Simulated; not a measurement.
# SrCd: geometry relaxation

System: SrCd (P4/mmm, 2 atoms in the cell).
Method: DFT PBEsol, scalar-relativistic, plane waves, PAW, no spin polarisation.

The structure derives from an entry of the Crystallography Open Database. It belongs to a series of runs on one base structure; here: biaxial strain in the a-b plane, c and atoms relaxed: +4.0 %. Figures and captions count atoms from 1; the log counts them from 0 in places.

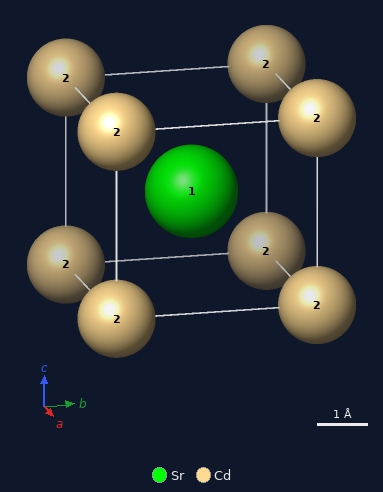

Figure 1. The starting structure (spheres-only view of the cell of the calculation, seen slightly off an axis; atoms are numbered from 1 in the order of the input). An atom can appear more than once, as a periodic image.

Results in brief:

| quantity | value |
| --- | --- |
| outcome | converged |
| space group (tolerance 0.01 Å) | P4/mmm (123) |
| electrons treated | 30 |
| free energy | −11676.8829 eV |
| Fermi energy | 8.802 eV |
| gap on the k-point mesh | none (metallic) |
| pressure | −1.16 GPa |
| final volume | 65.79 Å³ |
| largest force (length of the vector) at the end | under 0.001 eV/Å |
| final cell | a = 4.139 Å, b = 4.139 Å, c = 3.840 Å, α = 90.00°, β = 90.00°, γ = 90.00° |
| hardware | 1 thread of AMD EPYC (Zen 5), 16 GiB of memory available, shared host |
| wall time | 23 s |
| peak memory | 0.64 GiB |

The input:
```yaml
crystal:
  lattice:
    - [4.138989861, 0.0, 0.0]
    - [0.0, 4.138989861, 0.0]
    - [0.0, 0.0, 3.8842827926]
  atoms:
    - { symbol: Sr, position: [0.5, 0.5, 0.5] }
    - { symbol: Cd, position: [0.0, 0.0, 0.0] }
basis:
  ecutwfc: 420
kpoints:
  mp_grid: { grid: [14, 14, 14] }
hamiltonian:
  xc: pbesol
scf:
  occupations: { method: gaussian, width: 0.1 }
output:
  forces: true
  stress: true
  eigenvalues: true
  write_density: true
  write_potential: true
  elf: true
  volumetric_format: npy
relax:
  adjacent_minimum: "off"
  f_tol: 0.008
  max_steps: 40
  cell: { stress_tol: 0.015, fix: [a, b, gamma] }
```

Launched with:
```bash
dft run input.yaml --threads 1 --pin off --max-ram 2560MiB --backend cpu --events-out ev --progress --plain --runs-dir out
```

Log:
```
Engine: dft, x86_64-unknown-linux-gnu
Pseudopotentials: kind: paw
Pseudopotential: Sr, paw, valence charge 10, recommended cutoff 420 eV (normal), Sr.paw
Pseudopotential: Cd, paw, valence charge 20, recommended cutoff 420 eV (normal), Cd.paw
Functional definition: PBEsol
  exchange = pbesol_x
  correlation = pbesol_c
Crystal: 2 atoms, lattice volume = 66.543 Å³
Basis set: ecut = 420 eV, 1309 PW (Γ), exchange–correlation on 60×60×54 points (8 copies of the dense FFT grid, shifted against one another)
Bands: 19, of which v1, the nominal top of the filled ones, is band 15 counted from 1 (14 counted from 0)
Symmetry: 16 space group operations
Space group: P4/mmm (ITA 123), of the structure as read, at distance tolerance 4.1e-5 Å
k-points: 288 of 2744
Non-local potential: Sr, projectors of the file, l = 0: 3, l = 1: 2, l = 2: 2
Non-local potential: Cd, projectors of the file, l = 0: 3, l = 1: 2, l = 2: 2, l = 3: 1
PAW form: soft (Blöchl's): semilocal exchange-correlation on the pseudo side does not see the compensation charge
PAW frozen core: Sr, regenerated for the run's functional, and the local potential with it (the file was generated under x = pbe(κ = 0.804, μ = 0.2195149727645171), c = pbe(β = 0.06672455060314922))
PAW frozen core: Cd, regenerated for the run's functional, and the local potential with it (the file was generated under x = pbe(κ = 0.804, μ = 0.2195149727645171), c = pbe(β = 0.06672455060314922))
PAW one-centre angular grid: Sr, 110 points (default); XC on 64 Gauss nodes
PAW one-centre angular grid: Cd, 590 points (default); XC on 64 Gauss nodes
Initial density: superposition of atomic densities (neutral atoms: chi_scale 0, normalization atom), corrected by the library's trained network
Initial wavefunctions: pseudopotential atomic-orbital guess
Functional: x = pbesol(κ = 0.804, μ = 0.12345679012345678), c = pbesol(β = 0.046)
SCF iter   1: F=—  HF=-11676.881746 eV  |F-HF|=—  |Δ(HF+E_count)|=         —  Δρ=2.88e-3  dr2=5.37e-3  ethr=1.77e-3  ⟨swp⟩=6.0  Hψ=28837  notcnv=0
preconditioner: auto → Kerker (q_TF=auto, 2.389 Å⁻¹)  [metal: Δε(μ)=0.029 eV  Ē_g=12.374 eV  σ=0.100 eV  W_gap=0.16  n_scr=18 (ndim 8)  ℏωp=20.4 eV  f_vac=0.000  D(μ)=1.35/eV (n_scr^D=6)]
SCF iter   2: F=—  HF=-11676.882231 eV  |F-HF|=—  |Δ(HF+E_count)|=   4.86e-4  Δρ=1.03e-3  dr2=1.07e-3  ethr=1.79e-5  ⟨swp⟩=2.5  Hψ=11782  notcnv=0
SCF iter   3: F=—  HF=-11676.881987 eV  |F-HF|=—  |Δ(HF+E_count)|=   2.44e-4  Δρ=4.06e-4  dr2=2.39e-4  ethr=3.56e-6  ⟨swp⟩=2.3  Hψ=7472  notcnv=0
SCF iter   4: F=—  HF=-11676.881912 eV  |F-HF|=—  |Δ(HF+E_count)|=   7.50e-5  Δρ=9.14e-5  dr2=9.10e-6  ethr=7.95e-7  ⟨swp⟩=2.1  Hψ=6504  notcnv=0
SCF iter   5: F=—  HF=-11676.881922 eV  |F-HF|=—  |Δ(HF+E_count)|=   9.62e-6  Δρ=1.72e-5  dr2=3.04e-7  ethr=3.03e-8  ⟨swp⟩=2.5  Hψ=8753  notcnv=0
SCF iter   6: F=-11676.881922 eV  HF=-11676.881922 eV  |F-HF|=1.22e-8  |Δ(HF+E_count)|=   1.71e-9  Δρ=7.79e-6  dr2=2.76e-8  ethr=3.33e-10  ⟨swp⟩=11.9  Hψ=42264  notcnv=0
SCF 1 converged in 6 iterations: F = -11676.881922 eV  dr2 = 2.76e-8
  greatest PAW one-centre occupation: 1.000 electrons in one spin orbital (limit 2), on the Cd atom at site 1 (counted from 0), in its partial waves of l = 0
relax step   1: F+E_penalty+E_count = -11676.88192208 eV  Δ(F+E_penalty+E_count) = +0.000e0 eV  max|allowed force component| = 7.248e-29 eV/Å  Δτ_max = 0.0000 Å  P = -1.405 GPa  Ω = 66.543 Å³  fix = [a, b, gamma]  reactions: a -1.907, b -1.907 GPa  (6 SCF iters, dr2 threshold 1.00e-7 eV, accepted)
Crystal: 2 atoms, lattice volume = 66.248 Å³
Initial density: handed on by an earlier stage of this run
Initial wavefunctions: those handed on with the density
iter 1 solved again at ethr=4.96e-7 eV; its pass at ethr=3.10e-3 eV (dr2=1.49e-4 eV) is discarded
SCF iter   1: F=—  HF=-11676.882556 eV  |F-HF|=—  |Δ(HF+E_count)|=         —  Δρ=2.93e-4  dr2=1.08e-4  ethr=4.96e-7  ⟨swp⟩=3.0  Hψ=32828  notcnv=0
preconditioner: auto → Kerker (q_TF=auto, 2.391 Å⁻¹)  [metal: Δε(μ)=0.011 eV  Ē_g=12.416 eV  σ=0.100 eV  W_gap=0.06  n_scr=18 (ndim 8)  ℏωp=20.4 eV  f_vac=0.000  D(μ)=1.36/eV (n_scr^D=6)]
SCF iter   2: F=—  HF=-11676.882553 eV  |F-HF|=—  |Δ(HF+E_count)|=   3.17e-6  Δρ=1.42e-4  dr2=3.21e-5  ethr=3.60e-7  ⟨swp⟩=2.3  Hψ=7176  notcnv=0
SCF iter   3: F=—  HF=-11676.882543 eV  |F-HF|=—  |Δ(HF+E_count)|=   1.03e-5  Δρ=5.15e-5  dr2=5.27e-6  ethr=1.07e-7  ⟨swp⟩=2.0  Hψ=6067  notcnv=0
SCF iter   4: F=—  HF=-11676.882541 eV  |F-HF|=—  |Δ(HF+E_count)|=   1.82e-6  Δρ=1.68e-5  dr2=2.33e-7  ethr=1.76e-8  ⟨swp⟩=2.0  Hψ=7462  notcnv=0
SCF iter   5: F=-11676.882541 eV  HF=-11676.882541 eV  |F-HF|=1.17e-8  |Δ(HF+E_count)|=   5.95e-8  Δρ=6.11e-6  dr2=2.16e-8  ethr=6.67e-10  ⟨swp⟩=10.5  Hψ=40057  notcnv=0
SCF 2 converged in 5 iterations: F = -11676.882541 eV  dr2 = 2.16e-8
relax step   2: F+E_penalty+E_count = -11676.88254108 eV  Δ(F+E_penalty+E_count) = -6.190e-4 eV  max|allowed force component| = 3.392e-29 eV/Å  Δτ_max = 0.0000 Å  P = -1.310 GPa  Ω = 66.248 Å³  energy of the carried Pulay correction = +2.756e-5 eV  fix = [a, b, gamma]  reactions: a -1.842, b -1.842 GPa  (5 SCF iters, dr2 threshold 2.00e-7 eV, accepted)
Crystal: 2 atoms, lattice volume = 65.787 Å³
iter 1 solved again at ethr=9.18e-7 eV; its pass at ethr=3.10e-3 eV (dr2=2.75e-4 eV) is discarded
SCF iter   1: F=—  HF=-11676.883000 eV  |F-HF|=—  |Δ(HF+E_count)|=         —  Δρ=4.60e-4  dr2=2.70e-4  ethr=9.18e-7  ⟨swp⟩=3.0  Hψ=34272  notcnv=0
preconditioner: auto → Kerker (q_TF=auto, 2.394 Å⁻¹)  [metal: Δε(μ)=0.004 eV  Ē_g=12.420 eV  σ=0.100 eV  W_gap=0.02  n_scr=18 (ndim 8)  ℏωp=20.5 eV  f_vac=0.000  D(μ)=1.36/eV (n_scr^D=6)]
SCF iter   2: F=—  HF=-11676.882946 eV  |F-HF|=—  |Δ(HF+E_count)|=   5.38e-5  Δρ=2.26e-4  dr2=8.14e-5  ethr=8.99e-7  ⟨swp⟩=2.3  Hψ=7381  notcnv=0
SCF iter   3: F=—  HF=-11676.882937 eV  |F-HF|=—  |Δ(HF+E_count)|=   9.27e-6  Δρ=8.29e-5  dr2=1.38e-5  ethr=2.71e-7  ⟨swp⟩=2.0  Hψ=6078  notcnv=0
SCF iter   4: F=—  HF=-11676.882932 eV  |F-HF|=—  |Δ(HF+E_count)|=   4.84e-6  Δρ=2.78e-5  dr2=6.29e-7  ethr=4.59e-8  ⟨swp⟩=2.0  Hψ=7522  notcnv=0
SCF iter   5: F=-11676.882932 eV  HF=-11676.882932 eV  |F-HF|=3.15e-8  |Δ(HF+E_count)|=   1.70e-7  Δρ=1.02e-5  dr2=5.78e-8  ethr=4.94e-10  ⟨swp⟩=11.6  Hψ=42373  notcnv=0
SCF 3 converged in 5 iterations: F = -11676.882932 eV  dr2 = 5.78e-8
relax step   3: F+E_penalty+E_count = -11676.88293216 eV  Δ(F+E_penalty+E_count) = -3.911e-4 eV  max|allowed force component| = 2.564e-30 eV/Å  Δτ_max = 0.0000 Å  P = -1.156 GPa  Ω = 65.787 Å³  energy of the carried Pulay correction = +7.090e-5 eV  fix = [a, b, gamma]  reactions: a -1.736, b -1.736 GPa  (5 SCF iters, dr2 threshold 1.48e-7 eV, accepted)
Initial wavefunctions: pseudopotential atomic-orbital guess (no wavefunctions were taken with the density)
iter 1 solved again at ethr=7.79e-8 eV; its pass at ethr=3.10e-3 eV (dr2=2.34e-5 eV) is discarded
SCF iter   1: F=—  HF=-11676.882843 eV  |F-HF|=—  |Δ(HF+E_count)|=         —  Δρ=1.68e-5  dr2=6.46e-8  ethr=7.79e-8  ⟨swp⟩=4.2  Hψ=47379  notcnv=0
preconditioner: auto → Kerker (q_TF=auto, 2.394 Å⁻¹)  [metal: Δε(μ)=0.006 eV  Ē_g=12.432 eV  σ=0.100 eV  W_gap=0.03  n_scr=18 (ndim 8)  ℏωp=20.5 eV  f_vac=0.000  D(μ)=1.36/eV (n_scr^D=6)]
SCF iter   2: F=—  HF=-11676.882860 eV  |F-HF|=—  |Δ(HF+E_count)|=   1.70e-5  Δρ=9.43e-6  dr2=2.94e-8  ethr=2.15e-10  ⟨swp⟩=2.1  Hψ=9215  notcnv=0
SCF iter   3: F=—  HF=-11676.882860 eV  |F-HF|=—  |Δ(HF+E_count)|=   6.50e-9  Δρ=1.81e-6  dr2=3.07e-9  ethr=9.79e-11  ⟨swp⟩=2.3  Hψ=7597  notcnv=0
SCF iter   4: F=—  HF=-11676.882860 eV  |F-HF|=—  |Δ(HF+E_count)|=  5.46e-10  Δρ=8.91e-7  dr2=8.32e-10  ethr=1.02e-11  ⟨swp⟩=2.3  Hψ=9431  notcnv=0
SCF iter   5: F=—  HF=-11676.882860 eV  |F-HF|=—  |Δ(HF+E_count)|=  2.60e-10  Δρ=2.06e-7  dr2=1.47e-11  ethr=2.77e-12  ⟨swp⟩=2.4  Hψ=7710  notcnv=0
SCF iter   6: F=-11676.882860 eV  HF=-11676.882860 eV  |F-HF|=3.64e-12  |Δ(HF+E_count)|=  3.64e-12  Δρ=5.23e-8  dr2=1.27e-12  ethr=1.00e-12  ⟨swp⟩=5.0  Hψ=26102  notcnv=0
SCF 4 converged in 6 iterations: F = -11676.882860 eV  dr2 = 1.27e-12
relax step   4: F+E_penalty+E_count = -11676.88285990 eV  Δ(F+E_penalty+E_count) = +7.225e-5 eV  max|allowed force component| = 1.183e-30 eV/Å  Δτ_max = 0.0000 Å  P = -1.156 GPa  Ω = 65.787 Å³  fix = [a, b, gamma]  reactions: a -1.735, b -1.735 GPa  stress off target by 2.53e-3 GPa on what of the cell is left free  SCF on the basis re-selected at this cell (its energy is not comparable with the rows above)  (6 SCF iters)
```

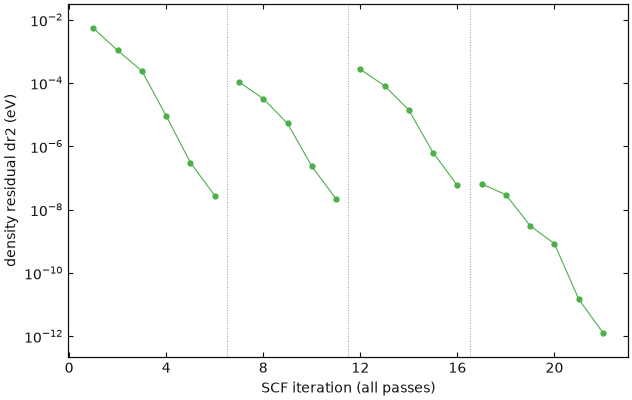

Figure 2. Convergence of the self-consistent field: density residual dr2 against the SCF iteration. The dotted lines part the SCF passes of the relaxation: geometry steps, rejected trials and re-solves on a re-selected basis. The passes take 6, 5, 5 and 6 iterations.

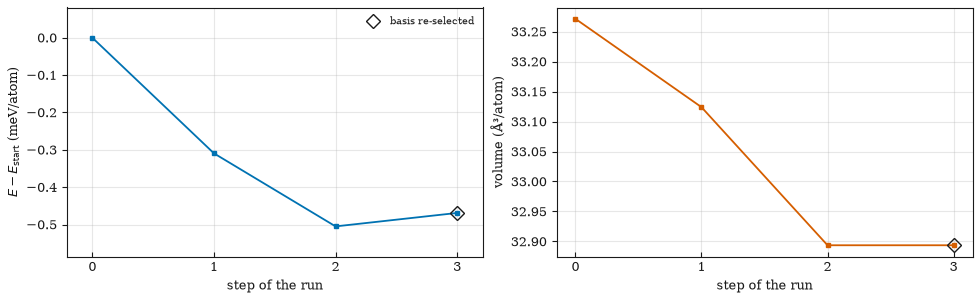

Figure 3. Progress of the relaxation, step by step (the first geometry is step 0 here and step 1 in the log).

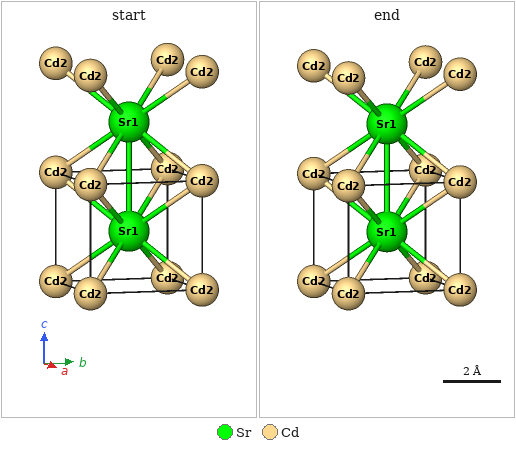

Figure 4. Before (left) and after (right) the relaxation, at one scale (ball-and-stick view of the cell of the calculation, repeated 1 × 1 × 2, seen slightly off an axis). No atom moves by more than 0.005 Å relative to the cell. Cell: a = b stay at 4.139 Å, c 3.884 → 3.840 Å (−1.1 %). Volume −1.1 %. Among the contacts that change: Sr1–Sr1 3.884 → 3.840 Å, Sr1–Cd2 3.512 → 3.500 Å. The space group stays P4/mmm (No. 123). After 2 geometry steps the energy has fallen by 0.5 meV per atom. All forces vanish by symmetry, so only the cell relaxes. Pressure: −1.40 GPa at the start and −1.16 GPa at the end. A last SCF at the same geometry on a re-selected plane-wave basis shifts the energy by +0.0 meV per atom. (Atoms are counted from 1 in the order of the input.)

```
basis re-selected at this cell: Δ(F+E_penalty+E_count) = +7.225e-5 eV, ΔP = +0.000 GPa vs the last step (what re-selecting the basis moved, of the pressure what is left beyond the Pulay correction that the steps carried, after the strain that the cell walked since its last selection, with what the two solves' SCF thresholds leave and, on support functions, any second-order correction that the steps lacked; it is no measure of the basis error at this ecutwfc). This SCF's stress stands 2.53e-3 GPa from its target on what of the cell is left free (relax.cell.stress_tol is 1.50e-2 GPa) and its largest allowed force component is 1.18e-30 eV/Å (relax.f_tol is 8.00e-3 eV/Å): within both
SCF converged after 6 iterations
Free energy (F): -11676.882860 eV
Harris-Foulkes:  -11676.882860 eV  (|F-HF|=3.64e-12)
Internal energy: -11676.876068 eV  (E = F + TS)
E sigma→0 (E₀):  -11676.879464 eV
Entropy (-TS):   -0.006792 eV (-3.396 meV/atom)
Fermi energy:    8.802168 eV
--- Per-component energies (eV) ---
  E_band       = -594.088486
  E_kinetic    = 748.530156
  E_local      = -4499.685860  (includes V_loc(G=0)·N_el)
  E_nonlocal   = 238.046227
  E_hartree    = 1939.726098
  E_xc         = -346.338255
  E_vxc        = -381.512547  (∫ρ·V_xc dr)
  E_paw        = -6656.698657  (= ΣΔE_a)
  E_vpaw       = -578.918720  (= ΣTr[D̂ρ^β])
  E_aug_tail   = 0.000011  (compensation charges beyond the density's cutoff)
  E_ewald      = -3100.932094
  E_core_change = 0.476307  (= ΣΔE_core)
  E_smearing   = -0.006792  (= −TS)
  E_closure    = -0.000000  (closes the sum)
  Σ components = -11676.882860   (vs F -11676.882860, Δ=0.00e0)
--- Forces (eV/Å), atoms counted from 1 ---
  atom   1  Sr    -0.00000000    -0.00000000     0.00000000
  atom   2  Cd     0.00000000     0.00000000     0.00000000
  max |Σ_I F_I| component: 1.58e-30 eV/Å
--- Stress (GPa, compression-positive) ---
       -1.735417       0.000000       0.000000
        0.000000      -1.735417      -0.000000
        0.000000      -0.000000       0.002532
  P = ⅓ Tr σ = -1.1561 GPa (-11.561 kbar)
--- Band table (eV; the first three rows and the last of 288) ---
  k-point 0: bands = ["-93.7173", "-54.7916", "-54.7916", "-54.7847", "-26.9302", "-8.8986", "-8.8986", "-8.8525", "0.2139", "0.2398", "0.3457", "0.3878", "0.3878", "3.0482", "10.0958", "10.1112", "12.2894", "12.2894", "13.5813"]
  k-point 1: bands = ["-93.7173", "-54.7916", "-54.7916", "-54.7848", "-26.9292", "-8.8972", "-8.8972", "-8.8692", "0.2249", "0.2415", "0.3466", "0.3847", "0.3847", "3.1126", "10.0998", "10.1190", "12.1624", "12.1624", "13.2102"]
  k-point 2: bands = ["-93.7173", "-54.7916", "-54.7916", "-54.7849", "-26.9264", "-8.9155", "-8.8931", "-8.8931", "0.2461", "0.2556", "0.3490", "0.3758", "0.3758", "3.3036", "9.9565", "10.1864", "11.8663", "11.8663", "12.7020"]
  k-point 287: bands = ["-93.7172", "-54.7918", "-54.7918", "-54.7856", "-26.8952", "-9.1281", "-9.0045", "-9.0045", "0.2865", "0.2865", "0.2983", "0.4743", "0.5248", "8.0059", "8.0462", "8.0462", "8.1151", "13.2387", "13.2387"]
--- Relaxed structure (3 steps of the walk, 3 accepted, 1 SCFs on fresh bases) ---
  F+E_penalty+E_count = -11676.88285990 eV   max|allowed force component| = 1.183e-30 eV/Å   (the final SCF, on the basis selected at the relaxed cell)
  cell:  # Å, volume = 65.7873 Å³
    - [4.138989861, -8.121869628284888e-112, -1.259583528990417e-32]
    - [-8.121869628284888e-112, 4.138989861, -2.458923433851473e-35]
    - [-1.182070696427797e-32, -2.3076050686731028e-35, 3.840196152710514]
  atoms:
    - { symbol: Sr, position: [0.5, 0.5, 0.5000000000000001] }
    - { symbol: Cd, position: [9.4516907041934e-36, -1.4541062629128073e-36, -7.747287454889936e-37] }
```

Trajectory as extended XYZ (Å, eV, eV/Å), 4 frames, from step=1 to step=4:
```
2
Lattice="4.1390 0.0000 0.0000 0.0000 4.1390 0.0000 0.0000 0.0000 3.8843" Properties=species:S:1:pos:R:3:forces:R:3 step=1 energy=-11676.88192 pressure_GPa=-1.40
Sr    2.0695    2.0695    1.9421    0.0000   0.0000   0.0000
Cd    0.0000    0.0000    0.0000    0.0000   0.0000   0.0000
2
Lattice="4.1390 0.0000 0.0000 0.0000 4.1390 0.0000 0.0000 0.0000 3.8671" Properties=species:S:1:pos:R:3:forces:R:3 step=2 energy=-11676.88254 pressure_GPa=-1.31
Sr    2.0695    2.0695    1.9335    0.0000   0.0000   0.0000
Cd    0.0000    0.0000    0.0000    0.0000   0.0000   0.0000
2
Lattice="4.1390 0.0000 0.0000 0.0000 4.1390 0.0000 0.0000 0.0000 3.8402" Properties=species:S:1:pos:R:3:forces:R:3 step=3 energy=-11676.88293 pressure_GPa=-1.16
Sr    2.0695    2.0695    1.9201    0.0000   0.0000   0.0000
Cd    0.0000    0.0000    0.0000    0.0000   0.0000   0.0000
2
Lattice="4.1390 0.0000 0.0000 0.0000 4.1390 0.0000 0.0000 0.0000 3.8402" Properties=species:S:1:pos:R:3:forces:R:3 step=4 energy=-11676.88286 pressure_GPa=-1.16
Sr    2.0695    2.0695    1.9201    0.0000   0.0000   0.0000
Cd    0.0000    0.0000    0.0000    0.0000   0.0000   0.0000
```

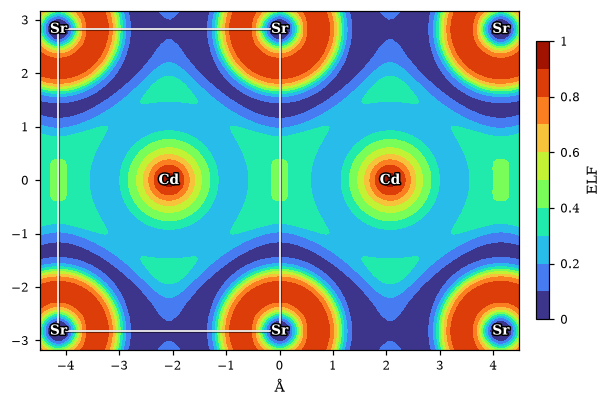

Figure 5. Electron localisation function on the (011) plane of the conventional cell. The section cuts through Sr and Cd sites. Sr–Cd (3.50 Å): the ELF is about 0.20 at the midpoint (no shared electron pair). The strong features right at Sr and Cd lie inside the PAW spheres (semicore, d or f shells) and say nothing about bonding. Core electrons are frozen (PAW), so the fields are smoothed inside the atomic spheres.

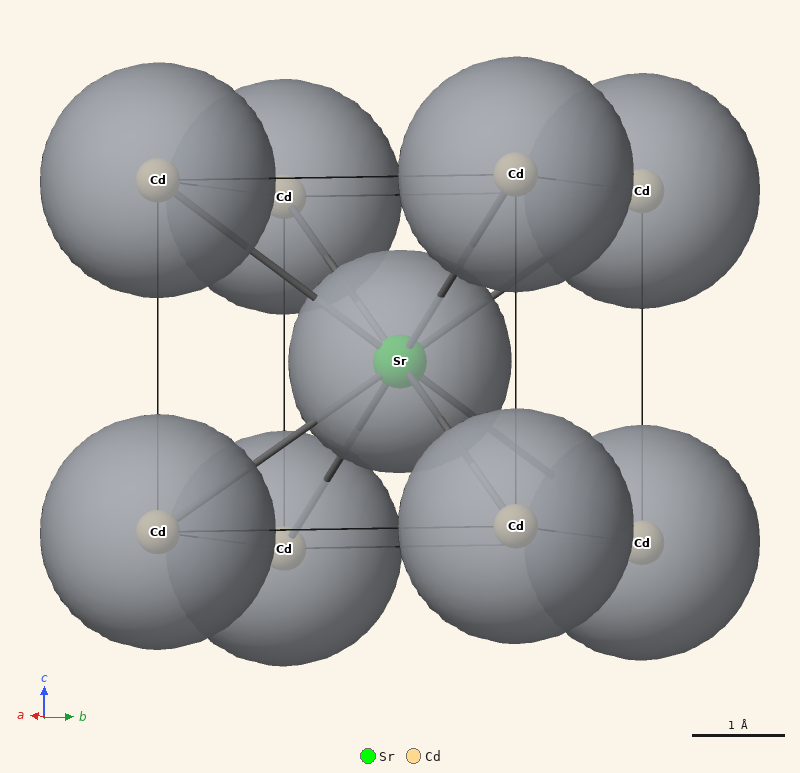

Figure 6. Isosurface of the valence charge density (pseudo) at 0.2 e/Å³ (grey), seen at an oblique angle. Sticks mark near contacts. The outline is the cell set on symmetry axes. At this value the density breaks into separate islands; it holds about 85 % of the electrons treated as valence (semicore included). It is pinched off along the Sr–Cd (3.50 Å) and Sr–Sr (3.84 Å) contacts. On the grid the lowest density along these lines, outside the cores, is 0.08 e/Å³ (Sr–Cd, 3.50 Å) and 0.04 e/Å³ (Sr–Sr, 3.84 Å).
